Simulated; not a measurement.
# Thermal expansion of NaI

NaI (space group Fm3̄m, No. 225), with a = 6.260 Å. Computed with LDA phonons from the program in the quasi-harmonic approximation.

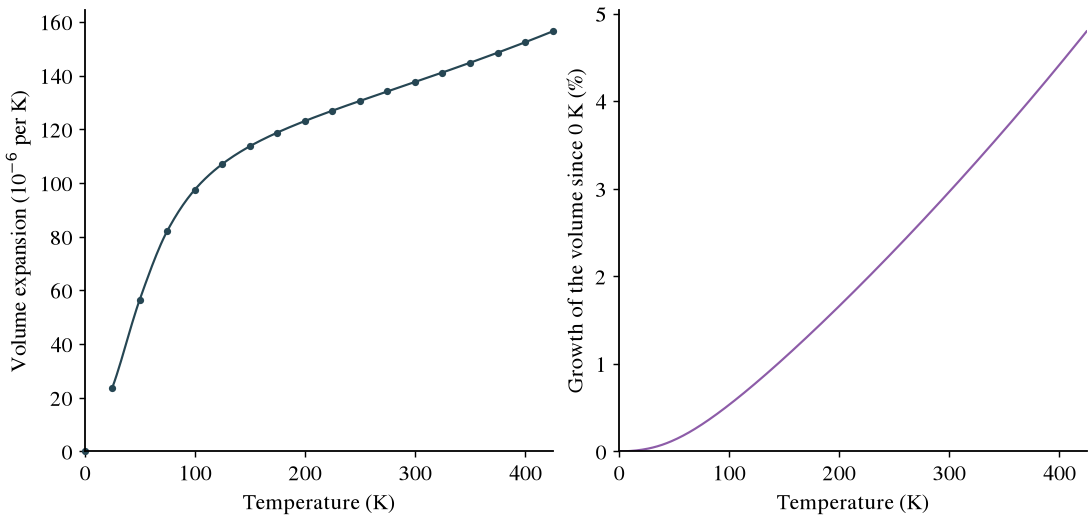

At 300 K the volume grows by 137.6 × 10⁻⁶ per kelvin, which is 45.9 × 10⁻⁶ for a length. From 0 to 425 K the volume grows by 4.80 % in all. The quasi-harmonic approximation behind this lets the phonons depend on the volume and on nothing else, which fails near melting.

Run time: 96 s on 4 threads of Arm Neoverse V2, shared host (DFPT phonons, LDA, NaI, 2 atoms, k-mesh 8×8×8, cutoff 420 eV, q-mesh 4×4×4).
